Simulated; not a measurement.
**Ti5H14O17: geometry relaxation (part 1 of 2)**

System: Ti5H14O17.
Method: RKS PBE-D4/def2-SVP.

The geometry: GFN1-xTB start.

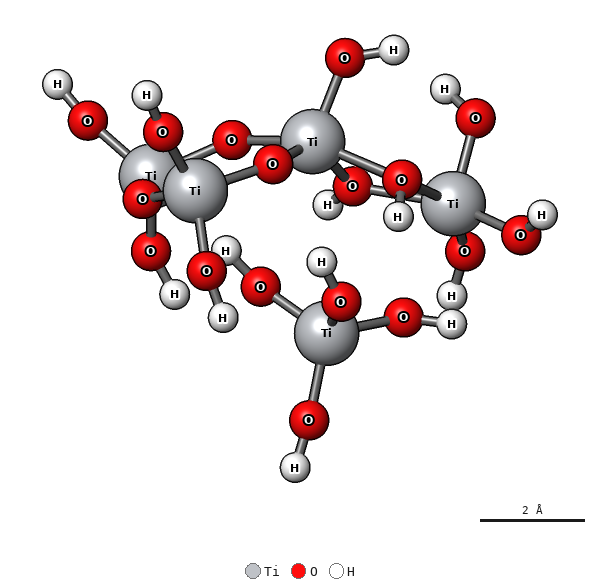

*The starting structure (ball-and-stick view, seen at a tilt). Sticks mark near contacts.*

Bond lengths as drawn: H–O 0.95 to 0.97 Å, O–Ti 1.70 to 2.04 Å and Ti–Ti 3.13 Å.

Summary:

```csv
quantity,value
outcome,converged
total energy,−150532.8959 eV
mean-field energy,−150531.2457 eV
dispersion energy,−1.6502 eV
HOMO,−6.75 eV
LUMO,−3.24 eV
largest force (length of the vector) at the end,0.029 eV/Å
dipole moment,3.55 D
hardware,"2 CPU threads and a GPU, shared host"
wall time,93 s (CPU time 2 min)
peak memory,1.1 GiB
```

Input file:
```yaml
crystal:
  periodic: [false, false, false]
  atoms:
    - {symbol: Ti, position_ang: [2.176060, -1.985530, 0.764740]}
    - {symbol: Ti, position_ang: [1.016170, 1.075580, 0.183080]}
    - {symbol: Ti, position_ang: [0.774260, -0.355550, 3.150850]}
    - {symbol: Ti, position_ang: [-1.558170, -1.466150, -0.859730]}
    - {symbol: Ti, position_ang: [-1.157000, 2.239870, -1.746600]}
    - {symbol: O, position_ang: [-2.729560, -2.724580, -0.844410]}
    - {symbol: O, position_ang: [-0.952740, -1.109360, 0.691270]}
    - {symbol: O, position_ang: [-0.223850, -1.903510, -1.854270]}
    - {symbol: O, position_ang: [1.352500, -3.287590, -0.014020]}
    - {symbol: O, position_ang: [3.868180, -2.261930, 0.847380]}
    - {symbol: O, position_ang: [-2.784630, 2.657050, -1.296860]}
    - {symbol: O, position_ang: [-2.222220, -0.005660, -1.595150]}
    - {symbol: O, position_ang: [-0.734440, 1.823940, 0.207270]}
    - {symbol: O, position_ang: [-1.361680, 1.896780, -3.461710]}
    - {symbol: O, position_ang: [0.446250, 1.025060, -1.748370]}
    - {symbol: O, position_ang: [1.476550, -1.734940, 2.338310]}
    - {symbol: O, position_ang: [-0.891960, -0.697610, 3.453670]}
    - {symbol: O, position_ang: [1.794170, -0.518420, -0.065690]}
    - {symbol: O, position_ang: [1.597920, 0.035670, 4.603790]}
    - {symbol: O, position_ang: [-0.224350, 3.718560, -1.678030]}
    - {symbol: O, position_ang: [0.899020, 0.874310, 1.957610]}
    - {symbol: O, position_ang: [2.079340, 2.419390, -0.102470]}
    - {symbol: H, position_ang: [-3.345620, -3.448170, -0.759220]}
    - {symbol: H, position_ang: [-0.203610, -1.047600, 1.302990]}
    - {symbol: H, position_ang: [0.721540, -1.874730, -1.664100]}
    - {symbol: H, position_ang: [0.585360, -3.700890, -0.408070]}
    - {symbol: H, position_ang: [4.818530, -2.307510, 0.912400]}
    - {symbol: H, position_ang: [-3.575830, 2.193240, -1.026970]}
    - {symbol: H, position_ang: [-2.420440, 0.235920, -2.506810]}
    - {symbol: H, position_ang: [-1.332310, 1.818420, 0.958300]}
    - {symbol: H, position_ang: [-0.704890, 1.874930, -4.158950]}
    - {symbol: H, position_ang: [0.294790, 0.152400, -2.128340]}
    - {symbol: H, position_ang: [-1.680990, -0.966380, 2.983020]}
    - {symbol: H, position_ang: [2.119900, 0.352020, 5.336260]}
    - {symbol: H, position_ang: [0.053180, 4.097000, -0.840510]}
    - {symbol: H, position_ang: [2.030540, 2.905980, -0.930680]}
basis:
  gaussian: {orbitals: def2-SVP, fitting: {mean_field: def2-universal-jkfit}}
hamiltonian: {xc: pbe, dispersion: d4}
scf: {lower_state_search: "off"}
output: {orbitals: {seedname: orbitals}}
relax: {f_tol: 0.03, max_steps: 70}
```

Launched with:
```bash
dft run in.yaml --threads 2 --pin off --events-out ev --progress --plain --max-ram 22528MiB --backend cuda --devices 0, --max-vram 18GiB
```

Output:
```
Functional definition: PBE
  name "PBE"
  cite "Perdew, Burke & Ernzerhof, Phys. Rev. Lett. 77, 3865 (1996) doi:10.1103/PhysRevLett.77.3865"
  parent pbe
  parameter kappa = 0.804
  parameter beta = 0.06672455060314922
  exchange = pbe_x(kappa = kappa, mu = beta*pi^2/3)
  correlation = pbe_c(beta = beta)
these checks for a lower state are left out or cut short: stability, starts, cluster_reference, orbital_swaps, neighbouring_geometries, increment
2881 factors; integrals over basis functions are off by at most 1.5e-1 eV
mean field evaluation 1: about -150437.9725 eV, gradient 2.3e2 eV
mean field evaluation 2: about -148489.4207 eV, gradient 9.9e2 eV
mean field evaluation 4: about -150408.3296 eV, gradient 2.4e2 eV
mean field evaluation 8: about -150527.8950 eV, gradient 1.8e-1 eV
mean field -150527.89516549 eV, -5531.7981158600 hartree, gradient 3.0e-6 eV, S^2 0.000000; 0 other end points of the search recorded, 0 dependent functions left out
the calculation of the forces begins
reference -150527.89533921 eV, -5531.7981222440 hartree; 130, 130 occupied and 333, 333 virtual orbitals, 2881 factors
relax step   1: F+E_penalty+E_count = -150529.60593646 eV  Δ(F+E_penalty+E_count) = +0.000e0 eV  max|allowed force component| = 2.215e0 eV/Å  Δτ_max = 0.0000 Å  (34 SCF iters, accepted)
these checks for a lower state are left out or cut short: stability, starts, cluster_reference, orbital_swaps, neighbouring_geometries, increment
2881 factors; integrals over basis functions are off by at most 1.6e-1 eV
mean field evaluation 16: about -150529.7202 eV, gradient 5.2e-3 eV
mean field -150529.72021871 eV, -5531.8651853287 hartree, gradient 2.0e-6 eV, S^2 0.000000; 0 other end points of the search recorded, 0 dependent functions left out
[... from here on the field's lines of each further geometry are left out, up to the last ...]
relax step   2: F+E_penalty+E_count = -150531.38531886 eV  Δ(F+E_penalty+E_count) = -1.779e0 eV  max|allowed force component| = 9.736e-1 eV/Å  Δτ_max = 0.1912 Å  (24 SCF iters, accepted)
relax step   3: F+E_penalty+E_count = -150531.72193201 eV  Δ(F+E_penalty+E_count) = -3.366e-1 eV  max|allowed force component| = 3.955e-1 eV/Å  Δτ_max = 0.1903 Å  (24 SCF iters, accepted)
relax step   4: F+E_penalty+E_count = -150531.84519758 eV  Δ(F+E_penalty+E_count) = -1.233e-1 eV  max|allowed force component| = 4.045e-1 eV/Å  Δτ_max = 0.1906 Å  (23 SCF iters, accepted)
relax step   5: F+E_penalty+E_count = -150531.97404158 eV  Δ(F+E_penalty+E_count) = -1.288e-1 eV  max|allowed force component| = 6.650e-1 eV/Å  Δτ_max = 0.1941 Å  (24 SCF iters, accepted)
relax step   6: F+E_penalty+E_count = -150532.15990949 eV  Δ(F+E_penalty+E_count) = -1.859e-1 eV  max|allowed force component| = 3.885e-1 eV/Å  Δτ_max = 0.2000 Å  (28 SCF iters, accepted)
relax step   7: F+E_penalty+E_count = -150532.32279893 eV  Δ(F+E_penalty+E_count) = -1.629e-1 eV  max|allowed force component| = 1.465e0 eV/Å  Δτ_max = 0.1952 Å  (30 SCF iters, accepted)
relax step   8: F+E_penalty+E_count = -150532.56856701 eV  Δ(F+E_penalty+E_count) = -2.458e-1 eV  max|allowed force component| = 5.114e-1 eV/Å  Δτ_max = 0.2000 Å  (29 SCF iters, accepted)
relax step   9: F+E_penalty+E_count = -150532.66960061 eV  Δ(F+E_penalty+E_count) = -1.010e-1 eV  max|allowed force component| = 4.999e-1 eV/Å  Δτ_max = 0.2000 Å  (31 SCF iters, accepted)
relax step  10: F+E_penalty+E_count = -150532.73126744 eV  Δ(F+E_penalty+E_count) = -6.167e-2 eV  max|allowed force component| = 1.271e0 eV/Å  Δτ_max = 0.1918 Å  (30 SCF iters, accepted)
relax step  11: F+E_penalty+E_count = -150532.78137163 eV  Δ(F+E_penalty+E_count) = -5.010e-2 eV  max|allowed force component| = 1.059e0 eV/Å  Δτ_max = 0.1641 Å  (23 SCF iters, accepted)
relax step  12: F+E_penalty+E_count = -150532.81463716 eV  Δ(F+E_penalty+E_count) = -3.327e-2 eV  max|allowed force component| = 4.151e-1 eV/Å  Δτ_max = 0.0803 Å  (24 SCF iters, accepted)
relax step  13: F+E_penalty+E_count = -150532.84288606 eV  Δ(F+E_penalty+E_count) = -2.825e-2 eV  max|allowed force component| = 1.853e-1 eV/Å  Δτ_max = 0.1235 Å  (23 SCF iters, accepted)
relax step  14: F+E_penalty+E_count = -150532.85422222 eV  Δ(F+E_penalty+E_count) = -1.134e-2 eV  max|allowed force component| = 5.110e-1 eV/Å  Δτ_max = 0.1574 Å  (24 SCF iters, accepted)
relax step  15: F+E_penalty+E_count = -150532.87040021 eV  Δ(F+E_penalty+E_count) = -1.618e-2 eV  max|allowed force component| = 2.431e-1 eV/Å  Δτ_max = 0.0374 Å  (24 SCF iters, accepted)
relax step  16: F+E_penalty+E_count = -150532.87189600 eV  Δ(F+E_penalty+E_count) = -1.496e-3 eV  max|allowed force component| = 2.491e-1 eV/Å  Δτ_max = 0.2000 Å  (29 SCF iters, accepted)
relax step  17: F+E_penalty+E_count = -150532.88908944 eV  Δ(F+E_penalty+E_count) = -1.719e-2 eV  max|allowed force component| = 1.668e-1 eV/Å  Δτ_max = 0.0431 Å  (23 SCF iters, accepted)
relax step  18: F+E_penalty+E_count = -150532.89195626 eV  Δ(F+E_penalty+E_count) = -2.867e-3 eV  max|allowed force component| = 8.241e-2 eV/Å  Δτ_max = 0.0218 Å  (24 SCF iters, accepted)
relax step  19: F+E_penalty+E_count = -150532.89376626 eV  Δ(F+E_penalty+E_count) = -1.810e-3 eV  max|allowed force component| = 3.151e-2 eV/Å  Δτ_max = 0.0317 Å  (23 SCF iters, accepted)
relax step  20: F+E_penalty+E_count = -150532.89488763 eV  Δ(F+E_penalty+E_count) = -1.121e-3 eV  max|allowed force component| = 5.677e-2 eV/Å  Δτ_max = 0.0458 Å  (24 SCF iters, accepted)
the calculation of the forces begins
reference -150531.24567923 eV, -5531.9212449688 hartree; 130, 130 occupied and 333, 333 virtual orbitals, 2881 factors
relax step  21: F+E_penalty+E_count = -150532.89527117 eV  Δ(F+E_penalty+E_count) = -3.835e-4 eV  max|allowed force component| = 4.779e-2 eV/Å  Δτ_max = 0.0228 Å  (24 SCF iters, accepted)
these checks for a lower state are left out or cut short: stability, starts, cluster_reference, orbital_swaps, neighbouring_geometries, increment
2881 factors; integrals over basis functions are off by at most 1.6e-1 eV
mean field evaluation 160: about -150531.2494 eV, gradient 4.7e-3 eV
mean field -150531.24552179 eV, -5531.9212391828 hartree, gradient 2.0e-6 eV, S^2 0.000000; 0 other end points of the search recorded, 0 dependent functions left out
the calculation of the forces begins
reference -150531.24569077 eV, -5531.9212453928 hartree; 130, 130 occupied and 333, 333 virtual orbitals, 2881 factors
relax step  22: F+E_penalty+E_count = -150532.89569802 eV  Δ(F+E_penalty+E_count) = -4.268e-4 eV  max|allowed force component| = 2.234e-2 eV/Å  Δτ_max = 0.0153 Å  (24 SCF iters, accepted)
```

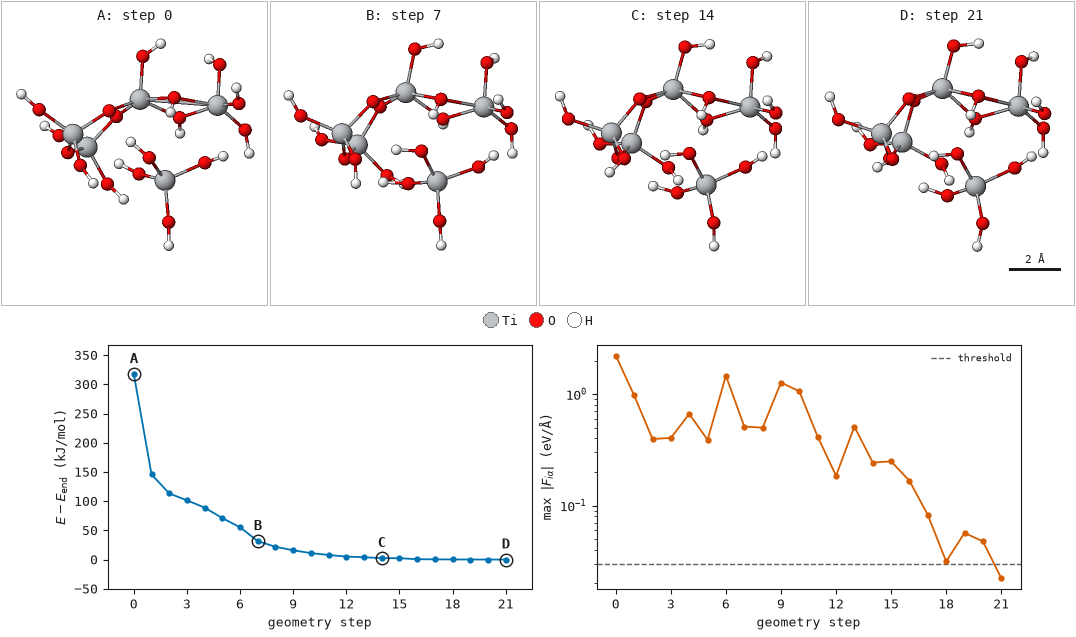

*Frames of the relaxation (ball-and-stick view, seen at a tilt) above the curves, on which the letters mark them (the first geometry is step 0 here and step 1 in the log).*

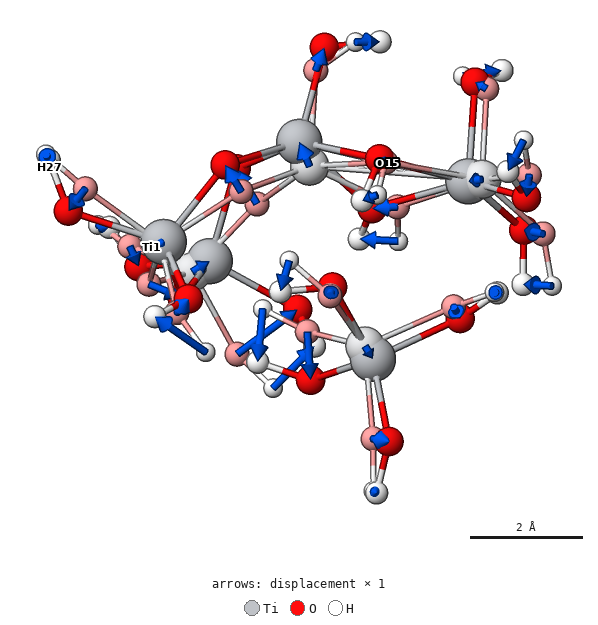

*Start (faint) and end (solid) with the displacements as blue arrows, at true length (ball-and-stick view, seen at a tilt). The two geometries are laid on each other by the best rigid fit.*

Over 21 geometry steps the energy falls by 317.4 kJ/mol. The largest force component goes from 2.2 to 0.022 eV/Å. O17 moves most after the best rigid fit: 1.35 Å. Largest moves by element: O 1.35 Å, H 1.32 Å, Ti 0.49 Å. Among the contacts that change: Ti1–O9 1.726 → 1.860 Å, Ti2–O21 1.790 → 1.910 Å, Ti3–O16 1.748 → 1.869 Å, Ti3–O17 1.728 → 1.847 Å. Among the angles that change: Ti4–O6–H23 174.7° → 127.9°, Ti1–O10–H27 173.4° → 128.7°, Ti3–O19–H34 171.6° → 130.0°. (Atoms are counted from 1 in the order of the input.)

```
Total energy: -150532.89586700 eV, -5531.9818882508 hartree
Atom 0 at     2.170418    -1.974019     0.669102 Å, force     0.003393    -0.011360    -0.000436 eV/Å
Atom 1 at     1.471463     1.195252     0.052988 Å, force     0.015476     0.000308     0.001221 eV/Å
Atom 2 at     0.682944    -0.059194     2.946478 Å, force    -0.022338     0.001715     0.017659 eV/Å
Atom 3 at    -1.815216    -1.541425    -0.867622 Å, force     0.001001     0.004020    -0.010819 eV/Å
Atom 4 at    -1.057587     2.192166    -1.461694 Å, force     0.001947     0.001047     0.003018 eV/Å
Atom 5 at    -2.830180    -2.913532    -1.442428 Å, force     0.003111     0.011342     0.011427 eV/Å
Atom 6 at    -1.609492    -1.631998     0.928904 Å, force     0.003199     0.000067     0.001231 eV/Å
Atom 7 at    -0.199575    -1.613805    -1.679263 Å, force    -0.005150    -0.004865     0.005806 eV/Å
Atom 8 at     1.476468    -3.229415    -0.515008 Å, force    -0.004220    -0.000555    -0.002265 eV/Å
Atom 9 at     3.738471    -2.515939     1.355599 Å, force     0.001651    -0.001697     0.001011 eV/Å
Atom 10 at    -2.603861     2.769310    -0.759113 Å, force     0.000403    -0.004318    -0.000593 eV/Å
Atom 11 at    -2.510384     0.078637    -1.354102 Å, force    -0.001468     0.003781     0.001178 eV/Å
Atom 12 at    -0.426407     1.503317     0.351707 Å, force    -0.011988    -0.000200     0.013723 eV/Å
Atom 13 at    -1.642829     1.710184    -3.174589 Å, force     0.002158    -0.002113     0.002441 eV/Å
Atom 14 at     0.574145     0.980193    -1.751995 Å, force    -0.001676    -0.000359    -0.001158 eV/Å
Atom 15 at     0.925011    -1.651759     1.999541 Å, force     0.000041    -0.005205    -0.002366 eV/Å
Atom 16 at    -1.088561     0.406558     2.713024 Å, force     0.007748     0.003490     0.009790 eV/Å
Atom 17 at     2.365497    -0.451577    -0.201521 Å, force     0.003050     0.008654    -0.005426 eV/Å
Atom 18 at     1.207534    -0.090260     4.671210 Å, force     0.021016     0.003295    -0.005614 eV/Å
Atom 19 at    -0.006917     3.702326    -1.584651 Å, force     0.000997     0.000115     0.000777 eV/Å
Atom 20 at     1.598836     1.079193     1.955335 Å, force     0.003144     0.007385    -0.008805 eV/Å
Atom 21 at     2.285281     2.702809    -0.395776 Å, force    -0.004793    -0.003667    -0.000512 eV/Å
Atom 22 at    -3.368745    -3.522471    -0.908087 Å, force    -0.004862    -0.011361    -0.005374 eV/Å
Atom 23 at    -0.741263    -1.895541     1.348036 Å, force    -0.002732    -0.000227     0.001057 eV/Å
Atom 24 at     0.461756    -2.347061    -1.476839 Å, force     0.005158     0.002019    -0.004396 eV/Å
Atom 25 at     1.814505    -4.124651    -0.690422 Å, force     0.002609    -0.001354    -0.000041 eV/Å
Atom 26 at     4.618373    -2.110824     1.257378 Å, force    -0.001235     0.001189    -0.000516 eV/Å
Atom 27 at    -3.290867     2.160058    -0.428728 Å, force    -0.000245     0.002889    -0.000127 eV/Å
Atom 28 at    -2.520198     0.408589    -2.298571 Å, force     0.001037    -0.004878    -0.003268 eV/Å
Atom 29 at    -0.821310     1.454013     1.267809 Å, force     0.003391     0.004027    -0.009552 eV/Å
Atom 30 at    -0.921702     1.426919    -3.769475 Å, force    -0.001778    -0.000363    -0.001994 eV/Å
Atom 31 at     0.391510     0.004022    -1.881198 Å, force    -0.001608    -0.002182    -0.002507 eV/Å
Atom 32 at    -1.607172    -0.244832     2.169234 Å, force    -0.003398    -0.006279    -0.005140 eV/Å
Atom 33 at     1.975971     0.326477     5.098418 Å, force    -0.015327    -0.001902     0.002200 eV/Å
Atom 34 at    -0.366384     4.531813    -1.215398 Å, force     0.000926     0.003773    -0.001301 eV/Å
Atom 35 at     1.670437     3.286479    -0.928305 Å, force     0.001361     0.003766    -0.000330 eV/Å
Dipole moment:     0.250581    -0.688638     0.093663 e Å
Checks for a lower state left out: stability, starts, cluster_reference, orbital_swaps, neighbouring_geometries, increment
```

Hardware: one NVIDIA H100 GPU, with 2 threads of AMD EPYC 7R13. The machine and GPU were shared with other jobs. The program was a development build.
